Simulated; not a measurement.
# Light absorbed by a sheet of WSeS

A sheet of WSeS, a = 3.252 Å in the plane. Its cell was built from a single layer of WS₂, with the S of the upper face replaced by Se. The run used PBE, from independent transitions between the bands, on a mesh of 12 × 12 × 1 k-points, with Gaussian lines of 0.25 eV full width. The curve is for a free sheet in a vacuum, with light falling on it at a right angle.

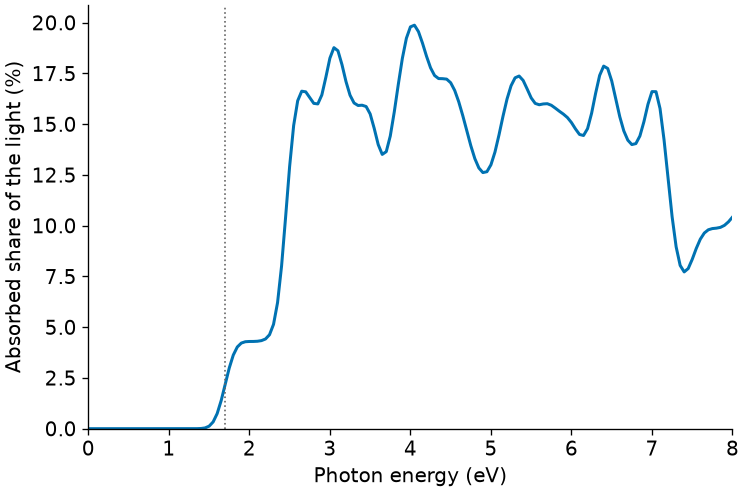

The dotted line marks the smallest vertical gap on the mesh, 1.70 eV. In the range drawn absorption is strongest at 4.0 eV, where the sheet takes up 19.9 % of the light. The first maximum lies at 2.7 eV with 16.7 %.

Weak waves in the curves can still stem from the k-mesh. The attraction between electron and hole, which binds excitons especially strongly in sheets, is left out. Local fields are left out too. Two errors of the gap work against each other: PBE as a rule makes it too small, and leaving out spin–orbit coupling, which is sizeable for W, as a rule makes it too large. Whether the sheet is stable in this form isn't tested.

Unless a measurement is named, the values are calculated.

Cost of the run (SCF and optical response, PBE, WSeS, 3 atoms, k-mesh 8×8×1, cutoff 420 eV, dense mesh 12×12×1): 32 s of wall time on 4 threads of Arm Neoverse V2, shared host.
